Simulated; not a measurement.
# WB+ (triplet): trial inputs and their diagnosis

2 inputs are run for WB+ (triplet) as typed; the log has to tell whether the result can be used and what must change.

Computed with an electronic-structure code, Gaussian basis. Level: the settings change from run to run.

17 further runs of the same task are left out: 5 for a known fault of the program, 4 that didn't finish, 8 set aside as unsound or not needed. Runs told in other sessions of the task aren't counted.

## 1. The geometry

The geometry is a PBE0/def2-TZVP stationary point (not a proven minimum) of the parent state, kept for this charge and spin. No spin-orbit coupling is included. Elements past krypton take def2 core potentials.

2 atoms, charge 1, spin multiplicity 3.

Atoms are counted from 1 here; the program's logs count them from 0.

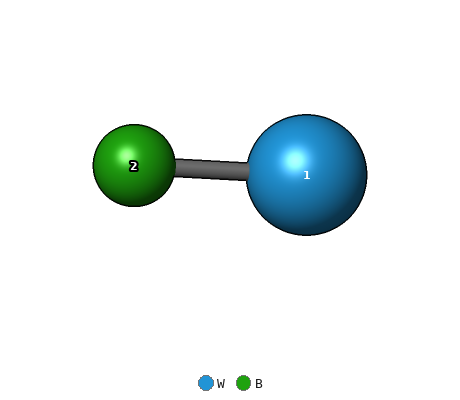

The structure; tungsten blue, boron green; atoms are numbered from 1 in the order of the file.

## 2. Input 1

Input file in.yaml:

```yaml
crystal:
  periodic: [false, false, false]
  atoms:
    - {symbol: W, position_ang: [0.000000, 0.000000, 0.000000]}
    - {symbol: B, position_ang: [0.000000, 0.000000, 1.851934]}
basis:
  gaussian: {orbitals: def2-SVP, fitting: {mean_field: def2-universal-jkfit}}
total_charge: 1
magnetization: {spin_polarized: false, initial_magnetization: 2}
correlation: {method: dmrg, electrons: outside_noble_gas}
accuracy: high
scf: {lower_state_search: off}
```

Launch:

```console
dft run in.yaml --threads 1 --pin off --events-out ev --progress --plain --max-ram 2393MiB
```

Standard output:

```text
Error: YAML parse error: error: line 10 column 23: unknown variant `dmrg`, expected one of mp2, rpa, ccsd, ccsd_t, bccd, bccd_t, ccsdt, ccsdt_q, ccsdt_q_b, ccsdtq, fci, sc_nevpt2, fic_nevpt4_sd, fic_mrcisd_q, fic_mrcisd_q_relaxed
  --> <input>:10:23
   |
 8 | total_charge: 1
 9 | magnetization: {spin_polarized: false, initial_magnetization: 2}
10 | correlation: {method: dmrg, electrons: outside_noble_gas}
   |                       ^ unknown variant `dmrg`, expected one of mp2, rpa, ccsd, ccsd_t, bccd, bccd_t, ccsdt, ccsdt_q, ccsdt_q_b, ccsdtq, fci, sc_nevpt2, fic_nevpt4_sd, fic_mrcisd_q, fic_mrcisd_q_relaxed
11 | accuracy: high
12 | scf: {lower_state_search: off}
   |
```

It took 0.03 s on 1 thread of AMD EPYC 9B14, shared host.

What is wrong: The run was refused. The method's name isn't one that the program knows. Cure: name one from the list in the message.

## 3. Input 2

Input file in.yaml:

```yaml
crystal:
  periodic: [false, false, false]
  atoms:
    - {symbol: W, position_ang: [0.000000, 0.000000, 0.000000]}
    - {symbol: B, position_ang: [0.000000, 0.000000, 1.851934]}
basis:
  gaussian: {orbitals: def2-SVP}
total_charge: 1
magnetization: {spin_polarized: false, initial_magnetization: 2}
correlation: {method: fic_mrcisd_q, electrons: outside_noble_gas, active_space: {window: {electrons: 4, orbitals: 4}, states: [{multiplicity: 3, irrep: 12, weights: [1]}]}}
accuracy: high
```

Same command.

Standard output:

```text
Functional definition: HF
  name "HF"
  cite "Fock, Z. Phys. 61, 126 (1930) doi:10.1007/BF01340294"
  parent pbe
  exchange = exact_x
  correlation = 0
929 factors; integrals over basis functions are off by at most 3.2e-9 eV
mean field evaluation 1: about -2460.5398 eV, gradient 2.9e1 eV
mean field evaluation 2: about -2460.6876 eV, gradient 2.8e1 eV
mean field evaluation 4: about -2462.9274 eV, gradient 5.6e0 eV
mean field evaluation 8: about -2463.1725 eV, gradient 1.3e0 eV
mean field evaluation 16: about -2463.2231 eV, gradient 8.3e-3 eV
mean field evaluation 32: about -2463.7098 eV, gradient 5.3e-6 eV
mean field evaluation 64: about -2463.1456 eV, gradient 1.4e-2 eV
mean field evaluation 96: about -2463.1456 eV, gradient 1.8e-5 eV
mean field evaluation 128: about -2463.3157 eV, gradient 1.9e0 eV
mean field evaluation 160: about -2463.7097 eV, gradient 5.2e-2 eV
mean field evaluation 192: about -2462.1520 eV, gradient 5.5e-1 eV
mean field evaluation 224: about -2463.7962 eV, gradient 1.1e0 eV
mean field evaluation 256: about -2463.8016 eV, gradient 9.0e-1 eV
mean field evaluation 288: about -2463.2601 eV, gradient 7.2e-1 eV
mean field evaluation 320: about -2463.1456 eV, gradient 8.3e-5 eV
mean field evaluation 352: about -2463.7817 eV, gradient 7.2e-1 eV
mean field evaluation 384: about -2463.6824 eV, gradient 1.6e0 eV
mean field evaluation 416: about -2462.9510 eV, gradient 5.7e-3 eV
mean field evaluation 448: about -2463.2231 eV, gradient 5.9e-6 eV
mean field -2463.80398771 eV, -90.5431265219 hartree, gradient 2.1e-8 eV, S^2 2.000000; 23 other end points of the search recorded, 0 dependent functions left out
reference -2463.80398771 eV, -90.5431265219 hartree; 10, 8 occupied and 36, 38 virtual orbitals, 929 factors
Error: the irrep 12 is not accepted for these orbitals, which take A1, B1, B2, A2, or 1 to 4
```

Run time: 2.8 s. Hardware: 1 thread of AMD EPYC 9B14, shared host.

Diagnosis: The run stopped with an error. The symmetry label isn't among those of the (sub)group in which the program labels its orbitals. Fix: name an irrep that the log lists.

## 4. How the runs ended

```csv
input,level,ended,cause,time
1,'dmrg'/def2-SVP,refused,the method's name isn't one that the program knows,0.03 s
2,"MRCISD+Q(4,4)/def2-SVP",stopped by an error,the symmetry label isn't among those of the (sub)group in which the program labels its orbitals,2.8 s
```

1 refused, 1 stopped by an error.
